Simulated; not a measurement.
# Geometry relaxation, with input and output: ZnS (part 1 of 2)

ZnS (P6₃mc, 12 atoms in the cell), computed with DFT, r2SCAN, plane-wave PAW, default files, scalar-relativistic, no spin polarisation.

The structure derives from an entry of the Crystallography Open Database. It belongs to a series of runs on one base structure; here: functional r2SCAN, ions relaxed at fixed cell.

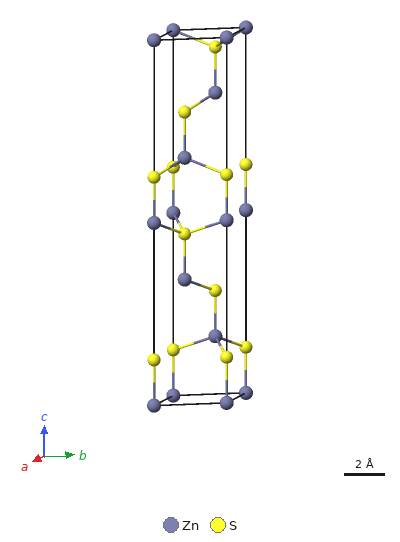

*The input geometry (ball-and-stick view of the cell of the calculation, seen slightly off an axis).*

Near neighbours in the crystal (not all of them lie inside the picture): Zn has 4 S at 2.33 to 2.34 Å; S has 4 Zn at 2.33 to 2.34 Å.

**Input file**
```yaml
crystal:
  lattice:
    - [3.812, 0.0, 0.0]
    - [-1.906, 3.3012888392, 0.0]
    - [0.0, 0.0, 18.68999]
  atoms:
    - { symbol: Zn, position: [0.0, 0.0, 0.0] }
    - { symbol: Zn, position: [0.0, 0.0, 0.5] }
    - { symbol: Zn, position: [0.3333333333, 0.6666666667, 0.16667] }
    - { symbol: Zn, position: [0.6666666667, 0.3333333333, 0.66667] }
    - { symbol: Zn, position: [0.6666666667, 0.3333333333, 0.33333] }
    - { symbol: Zn, position: [0.3333333333, 0.6666666667, 0.83333] }
    - { symbol: S, position: [0.0, 0.0, 0.125] }
    - { symbol: S, position: [0.0, 0.0, 0.625] }
    - { symbol: S, position: [0.3333333333, 0.6666666667, 0.29167] }
    - { symbol: S, position: [0.6666666667, 0.3333333333, 0.79167] }
    - { symbol: S, position: [0.6666666667, 0.3333333333, 0.45833] }
    - { symbol: S, position: [0.3333333333, 0.6666666667, 0.95833] }
kpoints:
  mp_grid: { grid: [8, 8, 2] }
scf:
  occupations: { method: fermi_dirac, width: 0.01 }
hamiltonian:
  xc: r2scan
  pseudopotentials: { kind: paw }
output:
  forces: true
  stress: true
  populations: true
  efg:
    quadrupole_moments_barn: { Zn: 0.122, S: -0.0694 }
    contact_densities: true
relax:
  f_tol: 0.02
  max_steps: 60
```

Hardware: 1 thread of Arm Neoverse N1, 54 GiB of memory available, shared host.

Run as:
```bash
dft run input.yaml --threads 1 --pin off --max-ram 3072MiB --backend cpu --events-out ev --progress --plain --runs-dir out
```

**The program's output**
```
Warning: output.stress: scf.convergence.dr2_threshold = 1e-7 eV (the SCF's general default) is looser than the 1.2e-9 eV advised for a printed stress (1e-10 eV for each atom of the cell: 12). What an SCF threshold leaves in a stress goes as its square root, and in the free energy as the threshold itself, and one threshold admits the most on a small cell: of the crystals measured, under no hybrid functional and no lock of the moments, on runs that ended without the residual-converged pass, on stresses that held no estimate of that error, the worst erred by over 100 MPa in a component at 1e-7 eV an atom and by under 5 at 1e-10. Every solve of this run answers to scf.convergence.dr2_threshold, and the tensor of one is reported: a single SCF on the reported geometry and on this run's grids (its basis.xc_grid and basis.ecutrho_ratio typed), with scf.convergence.dr2_threshold at 1.2e-9 eV or tighter, prints it and tightens no other solve. Else set scf.convergence.dr2_threshold to 1.2e-9 eV or tighter. The threshold is an SCF's pass mark: one that does not reach it within its budget of iterations ends unconverged, or closes short of it on a stop that the run arms, and scf.convergence.dr2_threshold's page says what that costs each kind of run
Engine: dft, aarch64-unknown-linux-gnu
Pseudopotentials: kind: paw
Pseudopotential: Zn, paw, valence charge 12, recommended cutoff 500 eV (meta_gga), Zn.paw
Pseudopotential: S, paw, valence charge 6, recommended cutoff 500 eV (meta_gga), S.paw
Functional definition: r2SCAN
  parameter k0 = 0.174
  parameter k1 = 0.065
  parameter a1 = 4.9479
  exchange = r2scan_x(k0 = k0, k1 = k1, a1 = a1)
  correlation = r2scan_c
Crystal: 12 atoms, lattice volume = 235.204 Å³
Basis set: ecut = 500 eV, 5895 PW (Γ), exchange–correlation on 120×120×576 points (64 copies of the dense FFT grid, shifted against one another)
Bands: 66, of which v1, the nominal top of the filled ones, is band 54 counted from 1 (53 counted from 0)
Symmetry: 12 space group operations
Space group: P63mc (ITA 186), of the structure as read, at distance tolerance 6.2e-5 Å
k-points: 20 of 128
Non-local potential: Zn, projectors of the file, l = 0: 2, l = 1: 2, l = 2: 3, l = 3: 1
Non-local potential: S, projectors of the file, l = 0: 2, l = 1: 2, l = 2: 2
PAW form: soft (Blöchl's): semilocal exchange-correlation on the pseudo side does not see the compensation charge
PAW frozen core: Zn, regenerated for the run's functional (the file was generated under x = pbe(κ = 0.804, μ = 0.2195149727645171), c = pbe(β = 0.06672455060314922))
PAW frozen core: S, regenerated for the run's functional (the file was generated under x = pbe(κ = 0.804, μ = 0.2195149727645171), c = pbe(β = 0.06672455060314922))
PAW one-centre angular grid: Zn, 590 points (default); XC on 261 of its mesh's 2673 points in the sphere
PAW one-centre angular grid: S, 302 points (default); XC on 160 Gauss nodes
Initial density: superposition of atomic densities (neutral atoms: chi_scale 0, normalization atom), corrected by the library's trained network
Initial wavefunctions: pseudopotential atomic-orbital guess
Functional: x = r2scan, c = r2scan; τ floored in thin density (d = 2e-4 eV/Å³)
SCF iter   1: F=—  HF=-25400.705850 eV  |F-HF|=—  |Δ(HF+E_count)|=         —  Δρ=1.54e-2  dr2=2.80e-1  dr2_τ=3.95e-2  ethr=1.77e-3  ⟨swp⟩=8.8  Hψ=6253  notcnv=0  defer=10
preconditioner: auto → Resta (q_TF=auto, 2.396 Å⁻¹)  ε∞=5.8  [insulator: Δε(μ)=2.706 eV  Ē_g=11.451 eV  σ=0.010 eV  W_gap=1.00  n_scr=68 (ndim 8)  ℏωp=25.2 eV  f_vac=0.031  D(μ)=0.00/eV (n_scr^D=0)  ε∞_Penn≈5.8]
SCF iter   2: F=—  HF=-25400.703167 eV  |F-HF|=—  |Δ(HF+E_count)|=   2.68e-3  Δρ=2.37e-3  dr2=8.09e-3  dr2_τ=1.63e-3  ethr=2.59e-4  ⟨swp⟩=3.0  Hψ=2708  notcnv=0  defer=95
SCF iter   3: F=—  HF=-25400.693461 eV  |F-HF|=—  |Δ(HF+E_count)|=   9.71e-3  Δρ=3.26e-3  dr2=1.17e-2  dr2_τ=8.90e-5  ethr=7.49e-6  ⟨swp⟩=2.9  Hψ=2423  notcnv=0  defer=95
SCF iter   4: F=—  HF=-25400.692518 eV  |F-HF|=—  |Δ(HF+E_count)|=   9.44e-4  Δρ=6.70e-4  dr2=5.86e-4  dr2_τ=2.58e-5  ethr=7.49e-6  ⟨swp⟩=3.0  Hψ=2314  notcnv=0  defer=95
SCF iter   5: F=—  HF=-25400.692595 eV  |F-HF|=—  |Δ(HF+E_count)|=   7.74e-5  Δρ=1.59e-4  dr2=4.96e-5  dr2_τ=1.35e-6  ethr=5.42e-7  ⟨swp⟩=2.3  Hψ=2317  notcnv=0  defer=95
SCF iter   6: F=-25400.692614 eV  HF=-25400.692614 eV  |F-HF|=5.00e-8  |Δ(HF+E_count)|=   1.91e-5  Δρ=5.03e-5  dr2=4.27e-6  dr2_τ=2.09e-8  ethr=9.26e-9  ⟨swp⟩=4.2  Hψ=4668  notcnv=0
SCF 1 converged in 6 iterations: F = -25400.692614 eV  dr2 = 4.27e-6
  greatest PAW one-centre occupation: 0.983 electrons in one spin orbital (limit 2), on the Zn atom at site 1 (counted from 0), in its partial waves of l = 2
relax step   1: F+E_penalty+E_count = -25400.69261389 eV  Δ(F+E_penalty+E_count) = +0.000e0 eV  max|allowed force component| = 3.105e-2 eV/Å  Δτ_max = 0.0000 Å  (6 SCF iters, dr2 threshold 1.00e-5 eV, accepted)
Initial density: handed on by an earlier stage of this run
Initial wavefunctions: those handed on with the density
iter 1 solved again at ethr=4.88e-8 eV; its pass at ethr=3.10e-3 eV (dr2=5.27e-5 eV) is discarded
SCF iter   1: F=—  HF=-25400.692694 eV  |F-HF|=—  |Δ(HF+E_count)|=         —  Δρ=1.77e-4  dr2=4.94e-5  dr2_τ=1.32e-4  ethr=4.88e-8  ⟨swp⟩=2.0  Hψ=3822  notcnv=0  defer=95
preconditioner: auto → Resta (q_TF=auto, 2.396 Å⁻¹)  ε∞=6.0  [insulator: Δε(μ)=2.723 eV  Ē_g=11.269 eV  σ=0.010 eV  W_gap=1.00  n_scr=68 (ndim 8)  ℏωp=25.2 eV  f_vac=0.029  D(μ)=0.00/eV (n_scr^D=0)  ε∞_Penn≈6.0]
SCF iter   2: F=—  HF=-25400.692785 eV  |F-HF|=—  |Δ(HF+E_count)|=   9.18e-5  Δρ=9.02e-5  dr2=1.12e-5  dr2_τ=2.81e-7  ethr=4.57e-8  ⟨swp⟩=2.0  Hψ=2305  notcnv=0  defer=95
SCF iter   3: F=—  HF=-25400.692787 eV  |F-HF|=—  |Δ(HF+E_count)|=   1.47e-6  Δρ=4.08e-5  dr2=3.37e-6  dr2_τ=3.63e-8  ethr=1.04e-8  ⟨swp⟩=2.0  Hψ=1833  notcnv=0  defer=95
SCF iter   4: F=—  HF=-25400.692787 eV  |F-HF|=—  |Δ(HF+E_count)|=   2.07e-7  Δρ=1.82e-5  dr2=7.98e-7  dr2_τ=1.47e-8  ethr=3.12e-9  ⟨swp⟩=2.0  Hψ=2185  notcnv=0  defer=95
SCF iter   5: F=—  HF=-25400.692787 eV  |F-HF|=—  |Δ(HF+E_count)|=   2.11e-7  Δρ=4.89e-6  dr2=1.22e-7  dr2_τ=1.90e-9  ethr=7.39e-10  ⟨swp⟩=2.0  Hψ=2176  notcnv=0  defer=95
SCF iter   6: F=-25400.692787 eV  HF=-25400.692787 eV  |F-HF|=6.26e-10  |Δ(HF+E_count)|=   8.98e-9  Δρ=1.44e-6  dr2=6.82e-9  dr2_τ=2.38e-10  ethr=9.26e-11  ⟨swp⟩=4.0  Hψ=4562  notcnv=0
SCF 2 converged in 6 iterations: F = -25400.692787 eV  dr2 = 6.82e-9
  greatest PAW one-centre occupation: 0.983 electrons in one spin orbital (limit 2), on the Zn atom at site 0 (counted from 0), in its partial waves of l = 2
relax step   2: F+E_penalty+E_count = -25400.69278692 eV  Δ(F+E_penalty+E_count) = -1.730e-4 eV  max|allowed force component| = 8.388e-3 eV/Å  Δτ_max = 0.0025 Å  (6 SCF iters, accepted)
NSCF: frozen V_eff on 20 k-points
the band table was solved once a step of the walk had ended and its energy, with any forces and stress, was formed, with the checks that follow a solve (5845 applications of the Hamiltonian). They found nothing against the state; the energy, forces and stress were not computed again (output.eigenvalues in the input reference)
iter 1 solved again at ethr=6.30e-12 eV; its pass at ethr=3.10e-3 eV (dr2=6.80e-9 eV) is discarded
SCF iter   1: F=—  HF=-25400.692787 eV  |F-HF|=—  |Δ(HF+E_count)|=         —  Δρ=1.45e-6  dr2=6.83e-9  dr2_τ=2.38e-10  ethr=6.30e-12  ⟨swp⟩=1.0  Hψ=3680  notcnv=0
preconditioner: auto → Resta (q_TF=auto, 2.396 Å⁻¹)  ε∞=6.0  [insulator: Δε(μ)=2.723 eV  Ē_g=11.269 eV  σ=0.010 eV  W_gap=1.00  n_scr=68 (ndim 8)  ℏωp=25.2 eV  f_vac=0.028  D(μ)=0.00/eV (n_scr^D=0)  ε∞_Penn≈6.0]
SCF iter   2: F=-25400.692787 eV  HF=-25400.692787 eV  |F-HF|=2.76e-10  |Δ(HF+E_count)|=   1.16e-9  Δρ=9.46e-7  dr2=3.41e-9  dr2_τ=2.36e-11  ethr=6.30e-12  ⟨swp⟩=3.0  Hψ=3440  notcnv=0
SCF 3 converged in 2 iterations: F = -25400.692787 eV  dr2 = 3.41e-9
```

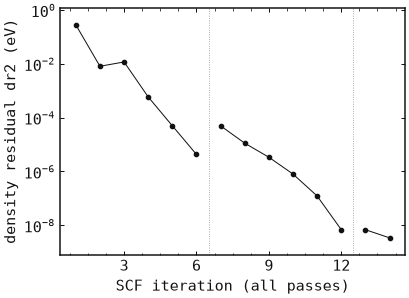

*Convergence of the self-consistent field: density residual dr2 against the SCF iteration. Dotted lines part the SCF passes that the log prints in full.*

```
NSCF: frozen V_eff on 20 k-points
the band table was solved once a step of the walk had ended and its energy, with any forces and stress, was formed, with the checks that follow a solve (4856 applications of the Hamiltonian). They found nothing against the state; the energy, forces and stress were not computed again (output.eigenvalues in the input reference)
SCF converged after 2 iterations
Free energy (F): -25400.692787 eV
Harris-Foulkes:  -25400.692787 eV  (|F-HF|=2.76e-10)
Internal energy: -25400.692787 eV  (E = F + TS)
E sigma→0 (E₀):  -25400.692787 eV
Fermi energy:    6.963186 eV
--- Per-component energies (eV) ---
  E_band       = -8.558104
  E_kinetic    = 1425.154949
  E_local      = -12260.471919  (includes V_loc(G=0)·N_el)
  E_nonlocal   = 3879.747858
  E_hartree    = 5144.275187
  E_xc         = -1294.647216
  E_vxc        = -889.246519  (∫ρ·V_xc dr)
  E_paw        = -14759.605785  (= ΣΔE_a)
  E_vpaw       = -2496.288446  (= ΣTr[D̂ρ^β])
  E_aug_tail   = -0.000416  (compensation charges beyond the density's cutoff)
  E_vtau       = 43.995070  (kinetic-family band-sum trace: ∫τ·v_τ [+ j·A + Jᵃ·Aᵃ] dr)
  E_ewald      = -7533.391131
  E_core_change = -1.754313  (= ΣΔE_core)
  E_smearing   = -0.000000  (= −TS)
  E_closure    = -0.000000  (closes the sum)
  Σ components = -25400.692787   (vs F -25400.692787, Δ=0.00e0)
--- Forces (eV/Å), atoms counted from 1 ---
  atom   1  Zn    -0.00000000    -0.00000000    -0.00141143
  atom   2  Zn    -0.00000000     0.00000000    -0.00141143
  atom   3  Zn     0.00000000     0.00000000     0.00618538
  atom   4  Zn     0.00000000    -0.00000000     0.00618538
  atom   5  Zn     0.00000000     0.00000000     0.00342060
  atom   6  Zn     0.00000000    -0.00000000     0.00342060
  atom   7  S      0.00000000    -0.00000000     0.00499421
  atom   8  S      0.00000000     0.00000000     0.00499421
  atom   9  S      0.00000000    -0.00000000    -0.00481650
  atom  10  S      0.00000000     0.00000000    -0.00481650
  atom  11  S      0.00000000    -0.00000000    -0.00838904
  atom  12  S     -0.00000000     0.00000000    -0.00838904
  max |Σ_I F_I| component: 3.36e-5 eV/Å
--- Stress (GPa, compression-positive) ---
       -0.138624       0.000000       0.000000
        0.000000      -0.138624       0.000000
        0.000000      -0.000000      -0.077432
  P = ⅓ Tr σ = -0.1182 GPa (-1.182 kbar)
```

Timing: the run behind this (12 atoms in its input) took 5.1 min of wall time on one thread of Arm Neoverse N1. The machine was shared with other jobs. The program was a development build.
